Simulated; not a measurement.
# SnSb (Fm-3m): exact exchange against the cheap answer

Aim: see how the gap and pressure of SnSb (Fm-3m) move with the amount and range of exact exchange, and what each run costs.

Computed with an electronic-structure code (DFT at several levels, plane waves, PAW, unless a step's input says otherwise).

### Step 1. Starting point

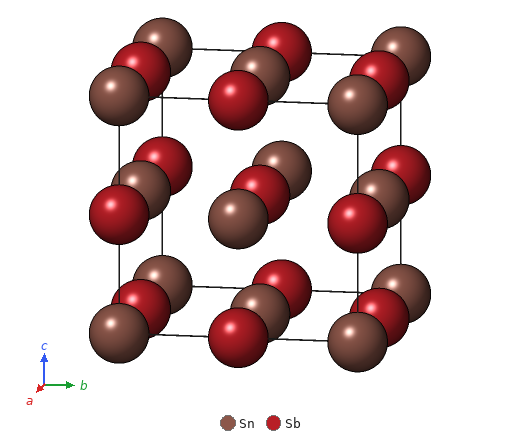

The starting structure, seen slightly off an axis (tin brown, antimony red). Atoms on the faces are drawn again on the opposite ones. The cell drawn here is the conventional one.

Structure file:

```xyz
2
Lattice="0.0000 3.0650 3.0650 3.0650 0.0000 3.0650 3.0650 3.0650 0.0000" Properties=species:S:1:pos:R:3 pbc="T T T"
Sn    0.0000    0.0000    0.0000
Sb    3.0650    3.0650    3.0650
```

At PBE, an earlier run found 1.49 GPa for this cell of 28.793 Å³/atom (6×6×6 mesh), a metal on this mesh.

All runs below keep this geometry.

Levels to run, all on a 6×6×6 mesh: PBE; HSE06 form (fraction 0.4); ωPBEh; HSE06 + D3(BJ). Hardware: 4 threads of Arm Neoverse V2, shared host.

### Step 2. PBE

Contents of input.yaml:

```yaml
crystal:
  lattice:
    - [0.0, 3.0650000133, 3.0650000133]
    - [3.0650000133, 0.0, 3.0650000133]
    - [3.0650000133, 3.0650000133, 0.0]
  atoms:
    - { symbol: Sn, position: [0.0, 0.0, 0.0] }
    - { symbol: Sb, position: [0.5, 0.5, 0.5] }
basis:
  ecutwfc: 420
  ecutrho_ratio: 4
kpoints:
  mp_grid: { grid: [6, 6, 6] }
hamiltonian:
  xc: pbe
scf:
  occupations: { method: gaussian, width: 0.05 }
output:
  forces: true
  stress: true
  eigenvalues: true
  populations: true
  write_density: true
  write_potential: true
  elf: true
  volumetric_format: npy
```

Command:

```
$ dft run input.yaml --threads 4 --pin off --max-ram 8192MiB --backend cpu --events-out ev --progress --plain --runs-dir out
```

Standard output, cut to the lines that bear on the results:

```text
Warning: RAYON_NUM_THREADS=4 ignored (pool sized by the plan → 4); use --threads N
[...]
Pseudopotentials: kind: paw
Pseudopotential: Sn, paw, valence charge 14, recommended cutoff 420 eV (normal), Sn.paw
Pseudopotential: Sb, paw, valence charge 15, recommended cutoff 420 eV (normal), Sb.paw
Functional definition: PBE
[...]
Crystal: 2 atoms, lattice volume = 57.587 Å³
Basis set: ecut = 420 eV, 1139 PW (Γ), exchange–correlation on 60×60×60 points (8 copies of the dense FFT grid, shifted against one another)
Bands: 19, of which v1, the nominal top of the filled ones, is band 15 counted from 1 (14 counted from 0)
Symmetry: 48 space group operations
Space group: Fm-3m (ITA 225), of the structure as read, at distance tolerance 3.9e-5 Å
[...]
Fermi energy:    9.901098 eV
[...]
--- Forces (eV/Å), atoms counted from 1 ---
  atom   1  Sn    -0.00000000     0.00000000     0.00000000
  atom   2  Sb     0.00000000    -0.00000000     0.00000000
[...]
--- Stress (GPa, compression-positive) ---
        1.486935       0.000000       0.000000
        0.000000       1.486935      -0.000000
        0.000000      -0.000000       1.486935
  P = ⅓ Tr σ = 1.4869 GPa (14.869 kbar)
--- Band table (eV; the first three rows and the last of 16) ---
  k-point 0: bands = ["-18.7515", "-18.7515", "-18.7402", "-18.7402", "-18.7402", "-11.3398", "-11.3398", "-11.3303", "-11.3303", "-11.3303", "-1.6492", "7.6750", "9.2845", "9.2845", "9.2845", "14.6504", "14.6504", "14.6504", "15.5084"]
[...]
--- Löwdin populations: 2 sites ---
  site symbol       q [e]
     0     Sn     13.9857
     1     Sb     14.9550
  spilling = 0.002042 (of n_electrons = 29.000000)
```

It took 0.51 s on 4 threads of Arm Neoverse V2, shared host; peak memory 0.34 GiB.

Read off: volume 28.793 Å³/atom, pressure 1.49 GPa, no gap.

The maps below are laid out on this run's own conventional cell (a, b, c = 6.130, 6.130, 6.130 Å).

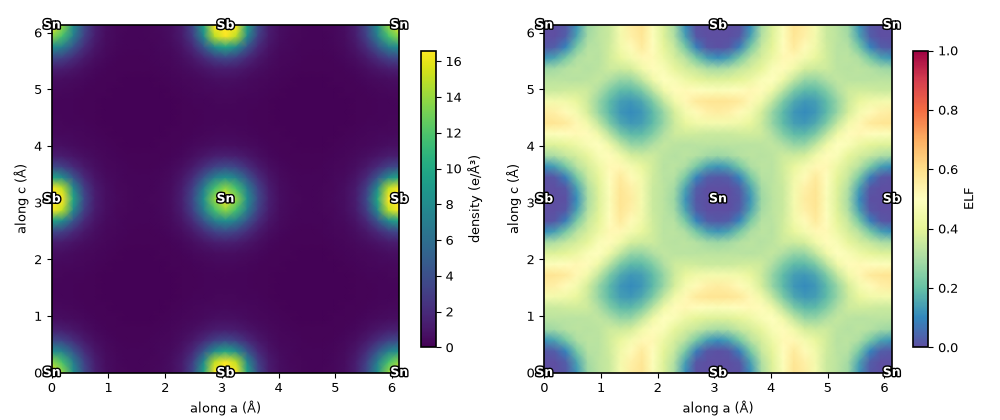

Density (left) and ELF (right) in a lattice plane of the grid's cell (edges 6.13 and 6.13 Å, at 0.000 of the third edge), which holds Sn and Sb. Only atoms in the plane are labelled; the density scale stops at 16.59 e/Å³. Both are smooth fields of the valence electrons: close to the nuclei they are not physical.

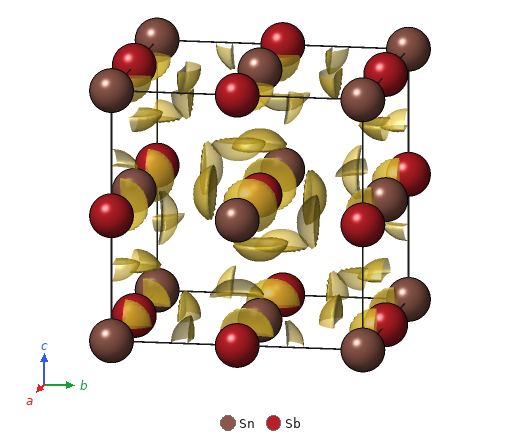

Surface of ELF = 0.52, drawn in one cell.

Maxima of ELF outside the ion cores: 0.58 on the Sb–Sn line, 1.3 Å from Sb.

### Step 3. HSE06 form (fraction 0.4)

Changes to input.yaml since step 2:

```diff
@@ -14,5 +14,6 @@
 hamiltonian:
-  xc: pbe
+  xc: { preset: hse06, exx: { coeff: 0.4, omega: 0.20787 } }
 scf:
   occupations: { method: gaussian, width: 0.05 }
+  n_extra_bands: 9
 output:
@@ -22,2 +23,3 @@
   populations: true
+  dos: { projected: true, de: 0.02 }
   write_density: true
```

Command:

```
$ dft run input.yaml --threads 4 --pin off --max-ram 8192MiB --backend cpu --events-out ev --progress --plain --runs-dir out
```

Standard output:

```text
Warning: output.stress: scf.convergence.dr2_threshold = 1e-7 eV (the SCF's general default) is looser than the 2e-10 eV advised for a printed stress (1e-10 eV for each atom of the cell: 2). What an SCF threshold leaves in a stress goes as its square root, and in the free energy as the threshold itself, and one threshold admits the most on a small cell: of the crystals measured, under no hybrid functional and no lock of the moments, on runs that ended without the residual-converged pass, on stresses that held no estimate of that error, the worst erred by over 100 MPa in a component at 1e-7 eV an atom and by under 5 at 1e-10. Set scf.convergence.dr2_threshold to 2e-10 eV or tighter. The threshold is an SCF's pass mark: one that does not reach it within its budget of iterations ends unconverged, or closes short of it on a stop that the run arms, and scf.convergence.dr2_threshold's page says what that costs each kind of run
Warning: output.stress: scf.exx.energy_threshold = 1e-6 eV is looser than the 2e-8 eV advised for a stress under a hybrid functional (1e-8 eV for each atom of the cell: 2). Every SCF of the exchange loop can meet its threshold on dr2 while the loop round them stops early: no threshold on dr2 bounds what that leaves in the stress. Set scf.exx.energy_threshold to 2e-8 eV or tighter. The threshold is the loop's pass mark: a loop that does not reach it within its budget of cycles ends unconverged, and scf.exx.energy_threshold's page has the law
Warning: RAYON_NUM_THREADS=4 ignored (pool sized by the plan → 4); use --threads N
scf.n_extra_bands = 9 over 15 filled bands (N_el = 29.0): the run solves 24 bands
Engine: dft, aarch64-unknown-linux-gnu
Pseudopotentials: kind: paw
Pseudopotential: Sn, paw, valence charge 14, recommended cutoff 420 eV (normal), Sn.paw
Pseudopotential: Sb, paw, valence charge 15, recommended cutoff 420 eV (normal), Sb.paw
Functional definition: unnamed
  parameter a_1 = 0.4
  parameter omega_1 = 0.20787/angstrom
  exchange = pbe_x + (-a_1)*pbe_x_sr(omega_1) + a_1*exact_x_sr(omega_1)
  correlation = pbe_c
Crystal: 2 atoms, lattice volume = 57.587 Å³
Basis set: ecut = 420 eV, 1139 PW (Γ), exchange–correlation on 60×60×60 points (8 copies of the dense FFT grid, shifted against one another)
Bands: 24, of which v1, the nominal top of the filled ones, is band 15 counted from 1 (14 counted from 0)
Symmetry: 48 space group operations
Space group: Fm-3m (ITA 225), of the structure as read, at distance tolerance 3.9e-5 Å
k-points: 16 of 216
Non-local potential: Sn, projectors of the file, l = 0: 2, l = 1: 2, l = 2: 2, l = 3: 2
Non-local potential: Sb, projectors of the file, l = 0: 2, l = 1: 2, l = 2: 2, l = 3: 2
PAW form: soft (Blöchl's): semilocal exchange-correlation on the pseudo side does not see the compensation charge
PAW frozen core: Sn, regenerated for the run's functional, and the local potential with it (the file was generated under x = pbe(κ = 0.804, μ = 0.2195149727645171), c = pbe(β = 0.06672455060314922))
PAW frozen core: Sb, regenerated for the run's functional, and the local potential with it (the file was generated under x = pbe(κ = 0.804, μ = 0.2195149727645171), c = pbe(β = 0.06672455060314922))
PAW one-centre angular grid: Sn, 590 points (default); XC on 64 Gauss nodes
PAW one-centre angular grid: Sb, 590 points (default); XC on 64 Gauss nodes
Initial density: superposition of atomic densities (neutral atoms: chi_scale 0, normalization atom), corrected by the library's trained network
Initial wavefunctions: pseudopotential atomic-orbital guess
Functional: x = pbe(κ = 0.804, μ = 0.2195149727645171), c = pbe(β = 0.06672455060314922), warm-up for x = pbe(κ = 0.804, μ = 0.2195149727645171) + 0.4 (exact − pbe) at short range (hse, ω = 0.20787 Å⁻¹), c = pbe(β = 0.06672455060314922)
SCF iter   1: F=—  HF=-12508.686027 eV  |F-HF|=—  |Δ(HF+E_count)|=         —  Δρ=1.32e-3  dr2=1.45e-3  ethr=1.77e-3  ⟨swp⟩=12.4  Hψ=1960  notcnv=0
preconditioner: auto → none  [insulator: Δε(μ)=0.252 eV  Ē_g=21.110 eV  σ=0.050 eV  W_gap=0.55  n_scr=14 (ndim 8)  ℏωp=21.3 eV  f_vac=0.000  D(μ)=2.89/eV (n_scr^D=26)]
SCF iter   2: F=—  HF=-12508.686245 eV  |F-HF|=—  |Δ(HF+E_count)|=   2.18e-4  Δρ=6.42e-4  dr2=3.16e-4  ethr=4.99e-6  ⟨swp⟩=4.2  Hψ=1030  notcnv=0  defer=4
iter 3 solved again at ethr=8.27e-9 eV; its pass at ethr=1.09e-6 eV (dr2=2.40e-6 eV) is discarded
SCF iter   3: F=—  HF=-12508.686212 eV  |F-HF|=—  |Δ(HF+E_count)|=   3.27e-5  Δρ=6.91e-5  dr2=2.18e-6  ethr=8.27e-9  ⟨swp⟩=4.6  Hψ=1665  notcnv=0  defer=1
eigensolver tolerance schedule: the retry pair's looser diagonalisation over-reported the residual by 0.10 of it (diagonalisation noise at 0.10 of the residual, at the tolerance the schedule requests for it); recorded, not acted on — ethr = c·dr2/N_el stays at c = 1.0e-1
SCF iter   4: F=—  HF=-12508.686213 eV  |F-HF|=—  |Δ(HF+E_count)|=   8.76e-7  Δρ=1.93e-5  dr2=6.15e-8  ethr=7.51e-9  ⟨swp⟩=3.2  Hψ=683  notcnv=0  defer=1
SCF iter   5: F=—  HF=-12508.686213 eV  |F-HF|=—  |Δ(HF+E_count)|=   2.89e-7  Δρ=2.98e-6  dr2=2.58e-9  ethr=2.12e-10  ⟨swp⟩=4.1  Hψ=960  notcnv=0  defer=1
SCF iter   6: F=-12508.686213 eV  HF=-12508.686213 eV  |F-HF|=4.24e-10  |Δ(HF+E_count)|=  7.19e-10  Δρ=8.79e-7  dr2=1.27e-10  ethr=8.91e-12  ⟨swp⟩=3.2  Hψ=791  notcnv=0  defer=1
SCF 1 converged in 6 iterations: F = -12508.686213 eV  dr2 = 1.27e-10
Initial density: handed on by an earlier stage of this run
Initial wavefunctions: those handed on with the density
Functional: x = pbe(κ = 0.804, μ = 0.2195149727645171) + 0.4 (exact − pbe) at short range (hse, ω = 0.20787 Å⁻¹), c = pbe(β = 0.06672455060314922)
Exchange kernel: α = 0.4000, screened, ω = 0.2079 Å⁻¹, Wigner–Seitz truncation, v(0) = 1046.8467 eV·Å³, q-mesh 6×6×6, nearest image of the exchange supercell L = 26.01 Å, pair-density grid 18×18×18, without the augmentation charges, whose exchange is taken in its separable form by FFT convolution over the k-point mesh (sized by the pseudopotential files, 24×24×24 at the most), smooth part of the exact exchange by density-matrix convolution
Frozen-core exchange: fock
iter 1 solved again at ethr=5.09e-5 eV; its pass at ethr=1.00e-1 eV (dr2=1.48e-2 eV) is discarded
SCF iter   1: F=—  HF=-12522.050803 eV  |F-HF|=—  |Δ(HF+E_count)|=         —  Δρ=7.88e-3  dr2=2.00e-2  ethr=5.09e-5  ⟨swp⟩=4.9  Hψ=2227  notcnv=0
preconditioner: auto → none  [insulator: Δε(μ)=0.183 eV  Ē_g=14.309 eV  σ=0.050 eV  W_gap=0.58  n_scr=14 (ndim 8)  ℏωp=14.7 eV  f_vac=0.000  D(μ)=2.45/eV (n_scr^D=14)]
SCF iter   2: F=—  HF=-12522.060947 eV  |F-HF|=—  |Δ(HF+E_count)|=   1.01e-2  Δρ=3.67e-3  dr2=4.60e-3  ethr=5.09e-5  ⟨swp⟩=2.4  Hψ=738  notcnv=0
SCF iter   3: F=—  HF=-12522.061077 eV  |F-HF|=—  |Δ(HF+E_count)|=   1.30e-4  Δρ=6.58e-4  dr2=1.45e-4  ethr=1.30e-5  ⟨swp⟩=4.0  Hψ=766  notcnv=0
SCF iter   4: F=-12522.061087 eV  HF=-12522.061099 eV  |F-HF|=1.18e-5  |Δ(HF+E_count)|=   2.17e-5  Δρ=1.47e-4  dr2=1.23e-5  ethr=4.23e-7  ⟨swp⟩=4.0  Hψ=929  notcnv=0
SCF 2 stopped early in 4 iterations: F = -12522.061087 eV  dr2 = 1.23e-5
hybrid outer 1: dexx = +1.880e-2 eV, tail = 3.17e-4 eV
Exchange kernel: α = 0.4000, screened, ω = 0.2079 Å⁻¹, Wigner–Seitz truncation, v(0) = 1046.8467 eV·Å³, q-mesh 6×6×6, nearest image of the exchange supercell L = 26.01 Å, pair-density grid 18×18×18, without the augmentation charges, whose exchange is taken in its separable form by FFT convolution over the k-point mesh (sized by the pseudopotential files, 24×24×24 at the most), smooth part of the exact exchange by density-matrix convolution
Frozen-core exchange: fock
SCF iter   1: F=—  HF=-12522.060091 eV  |F-HF|=—  |Δ(HF+E_count)|=         —  Δρ=6.69e-5  dr2=4.04e-6  ethr=5.46e-6  ⟨swp⟩=4.1  Hψ=893  notcnv=0
preconditioner: auto → none  [insulator: Δε(μ)=0.163 eV  Ē_g=14.311 eV  σ=0.050 eV  W_gap=0.58  n_scr=14 (ndim 8)  ℏωp=14.7 eV  f_vac=0.000  D(μ)=2.45/eV (n_scr^D=14)]
SCF iter   2: F=—  HF=-12522.060098 eV  |F-HF|=—  |Δ(HF+E_count)|=   7.41e-6  Δρ=5.12e-5  dr2=1.14e-6  ethr=1.20e-8  ⟨swp⟩=4.9  Hψ=1077  notcnv=0
SCF iter   3: F=—  HF=-12522.060098 eV  |F-HF|=—  |Δ(HF+E_count)|=   1.47e-7  Δρ=1.09e-5  dr2=6.21e-8  ethr=3.87e-9  ⟨swp⟩=2.9  Hψ=656  notcnv=0  defer=8
SCF iter   4: F=-12522.060098 eV  HF=-12522.060098 eV  |F-HF|=2.63e-9  |Δ(HF+E_count)|=  2.75e-10  Δρ=2.85e-6  dr2=3.16e-9  ethr=1.97e-10  ⟨swp⟩=4.4  Hψ=1028  notcnv=0  defer=4
SCF 3 converged in 4 iterations: F = -12522.060098 eV  dr2 = 3.16e-9
  Residual-converged pass: ⟨swp⟩=3.0  Hψ=778  notcnv=0  max |occ|·‖R‖ = 2.4e-6 eV (tolerance 2.4e-6 eV)  dr2=3.22e-9  dr2_onsite=7.39e-10  max |Δocc| = 3.8e-13
hybrid outer 2: dexx = +3.914e-6 eV, tail = 8.07e-8 eV, Δε = 9.66e-3 eV (about 2.86e-4 eV left of the loop's levels)
Exchange kernel: α = 0.4000, screened, ω = 0.2079 Å⁻¹, Wigner–Seitz truncation, v(0) = 1046.8467 eV·Å³, q-mesh 6×6×6, nearest image of the exchange supercell L = 26.01 Å, pair-density grid 18×18×18, without the augmentation charges, whose exchange is taken in its separable form by FFT convolution over the k-point mesh (sized by the pseudopotential files, 24×24×24 at the most), smooth part of the exact exchange by density-matrix convolution
Frozen-core exchange: fock
SCF iter   1: F=—  HF=-12522.060097 eV  |F-HF|=—  |Δ(HF+E_count)|=         —  Δρ=2.40e-6  dr2=5.00e-9  ethr=1.39e-9  ⟨swp⟩=6.3  Hψ=1099  notcnv=0
SCF iter   2: F=-12522.060097 eV  HF=-12522.060097 eV  |F-HF|=1.67e-10  |Δ(HF+E_count)|=   1.75e-9  Δρ=9.96e-7  dr2=3.13e-10  ethr=1.55e-11  ⟨swp⟩=4.4  Hψ=841  notcnv=0  defer=3
SCF 4 converged in 2 iterations: F = -12522.060097 eV  dr2 = 3.13e-10
  Residual-converged pass: ⟨swp⟩=2.6  Hψ=630  notcnv=0  max |occ|·‖R‖ = 2.4e-6 eV (tolerance 2.4e-6 eV)  dr2=3.14e-10  dr2_onsite=4.41e-11  max |Δocc| = 5.6e-14
hybrid outer 3: dexx = +3.042e-9 eV, tail = 8.21e-10 eV, Δε = 1.65e-4 eV (about 1.89e-5 eV left of the loop's levels), ΔF = 3.37e-29 eV/Å (tail 1.91e-29)
hybrid SCF converged: 3 outer / 10 inner (+6 warm-up), last move |dexx| = 3.04e-9 eV, tail = 8.21e-10 eV
Stability not checked: this state was not tested for a lower state beside it, because the functional holds exact exchange (a hybrid, or Hartree-Fock), whose exchange loop this test does not read (fock_operator; see scf.lower_state_search)
Free energy (F): -12522.060097 eV
Frozen-core exchange: fock
Harris-Foulkes:  -12522.060097 eV  (|F-HF|=1.67e-10)
Internal energy: -12522.057031 eV  (E = F + TS)
E sigma→0 (E₀):  -12522.058564 eV
Entropy (-TS):   -0.003066 eV (-1.533 meV/atom)
Fermi energy:    9.678590 eV
--- Per-component energies (eV) ---
  E_band       = -345.128904
  E_kinetic    = 391.388109
  E_local      = -2450.463988  (includes V_loc(G=0)·N_el)
  E_nonlocal   = 328.072131
  E_hartree    = 1261.911096
  E_xc         = -345.965535
  E_vxc        = -131.687898  (∫ρ·V_xc dr)
  E_exx        = -122.802828  (= α·E_x^exact, valence–valence)
  E_paw        = -8779.982140  (= ΣΔE_a)
  E_vpaw       = -760.654244  (= ΣTr[D̂ρ^β])
  E_aug_tail   = -0.000002  (compensation charges beyond the density's cutoff)
  E_ewald      = -2804.659511
  E_core_change = 0.445636  (= ΣΔE_core)
  E_smearing   = -0.003066  (= −TS)
  E_closure    = 0.000000  (closes the sum)
  Σ components = -12522.060097   (vs F -12522.060097, Δ=0.00e0)
--- Forces (eV/Å), atoms counted from 1 ---
  atom   1  Sn    -0.00000000     0.00000000    -0.00000000
  atom   2  Sb     0.00000000     0.00000000     0.00000000
  max |Σ_I F_I| component: 1.14e-29 eV/Å
--- Stress (GPa, compression-positive) ---
       -1.894942      -0.000000      -0.000000
        0.000000      -1.894942      -0.000000
       -0.000000       0.000000      -1.894942
  P = ⅓ Tr σ = -1.8949 GPa (-18.949 kbar)
--- Band table (eV; the first three rows and the last of 16) ---
  k-point 0: bands = ["-22.9659", "-22.9659", "-22.9434", "-22.9434", "-22.9434", "-15.2938", "-15.2938", "-15.2700", "-15.2700", "-15.2700", "-4.0876", "7.6638", "8.7967", "8.7967", "8.7967", "15.4457", "15.4457", "15.4457", "16.0134", "16.0134", "16.0134", "17.8096", "18.7631", "18.7631"]
  k-point 1: bands = ["-22.9654", "-22.9654", "-22.9429", "-22.9425", "-22.9425", "-15.2976", "-15.2976", "-15.2698", "-15.2682", "-15.2682", "-3.7169", "5.0989", "8.8629", "8.8629", "10.4984", "13.9044", "13.9044", "14.3360", "16.0042", "16.7017", "16.7017", "20.0388", "20.8119", "20.8119"]
  k-point 2: bands = ["-22.9643", "-22.9643", "-22.9419", "-22.9406", "-22.9406", "-15.3055", "-15.3055", "-15.2695", "-15.2641", "-15.2641", "-2.6371", "2.1324", "9.1570", "9.1570", "11.2798", "11.9847", "11.9847", "12.8793", "17.7573", "18.5698", "18.5698", "23.6871", "24.2159", "24.2159"]
  k-point 15: bands = ["-22.9668", "-22.9629", "-22.9432", "-22.9391", "-22.9371", "-15.3206", "-15.2962", "-15.2710", "-15.2609", "-15.2554", "-0.6475", "2.0379", "4.0847", "5.3489", "9.1998", "14.1551", "14.6059", "18.3214", "18.5528", "19.9610", "23.1027", "23.1281", "24.2146", "24.2249"]
--- Löwdin populations: 2 sites ---
  site symbol       q [e]
     0     Sn     13.9334
     1     Sb     14.9995
  spilling = 0.002312 (of n_electrons = 29.000000)
```

It took 17 s on 4 threads of Arm Neoverse V2, shared host; peak memory 1.8 GiB.

In short: volume 28.793 Å³/atom, pressure -1.89 GPa, no gap.

The density of states, summed over windows 1 eV wide (Fermi level at zero):

| from | to | total | Sb 5p | Sn 5p | Sn 5s | Sb 5s |
| --- | --- | --- | --- | --- | --- | --- |
| -7 | -6 | 0.37 | 0.09 | 0.03 | 0.16 | 0.09 |
| -6 | -5 | 0.32 | 0.12 | 0.09 | 0.07 | 0.04 |
| -5 | -4 | 0.59 | 0.29 | 0.23 | 0.04 | 0.03 |
| -4 | -3 | 0.93 | 0.49 | 0.37 | 0.04 | 0.02 |
| -3 | -2 | 1.16 | 0.65 | 0.42 | 0.04 | 0.03 |
| -2 | -1 | 1.09 | 0.66 | 0.34 | 0.05 | 0.03 |
| -1 | 0 | 1.03 | 0.59 | 0.29 | 0.10 | 0.03 |
| 0 | 1 | 0.87 | 0.36 | 0.28 | 0.16 | 0.05 |
| 1 | 2 | 0.25 | 0.08 | 0.10 | 0.04 | 0.02 |
| 2 | 3 | 0.67 | 0.14 | 0.44 | 0.02 | 0.04 |
| 3 | 4 | 1.45 | 0.32 | 0.71 | 0.05 | 0.10 |
| 4 | 5 | 1.03 | 0.23 | 0.34 | 0.05 | 0.06 |
| 5 | 6 | 1.21 | 0.30 | 0.39 | 0.04 | 0.03 |

Below -7 eV the file holds 1.4 more states, down to its end at -10 eV.

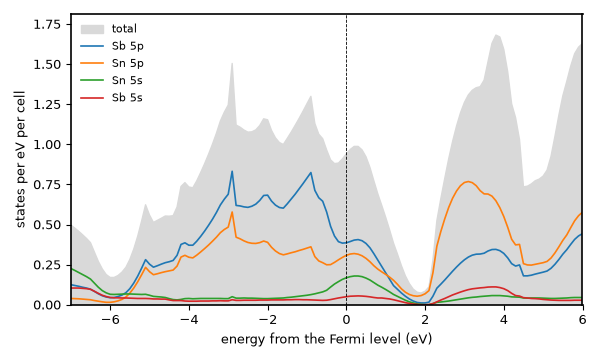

Total and projected density of states, in bins of 0.1 eV; the range shown is -7 to 6 eV.

Axes a, b and c in the maps are those of this run's conventional cell (a, b, c = 6.130, 6.130, 6.130 Å).

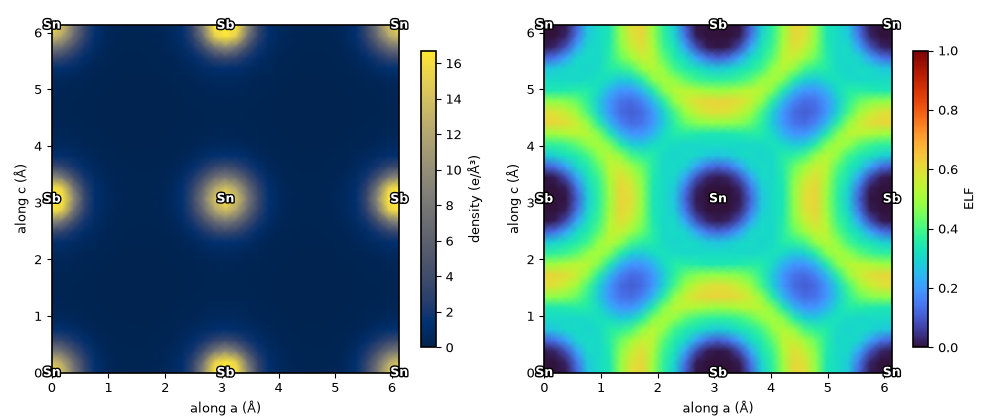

Density (left) and ELF (right) in a lattice plane of the grid's cell (edges 6.13 and 6.13 Å, at 0.000 of the third edge), which holds Sn and Sb. Only atoms in the plane are labelled; the density scale stops at 16.72 e/Å³. Both are smooth fields of the valence electrons: close to the nuclei they are not physical.

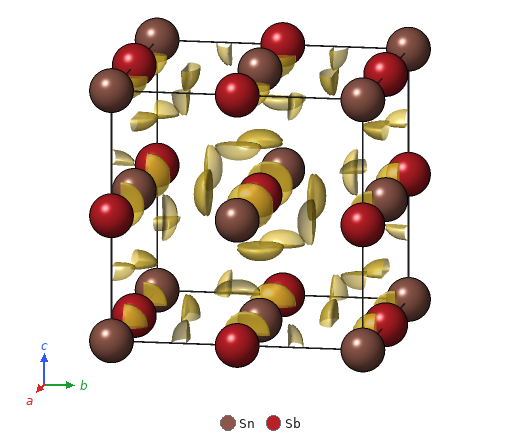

Surface of ELF = 0.56, drawn in one cell.

Maxima of ELF outside the ion cores: 0.62 on the Sb–Sn line, 1.3 Å from Sb.

[end of part 1 of 3]
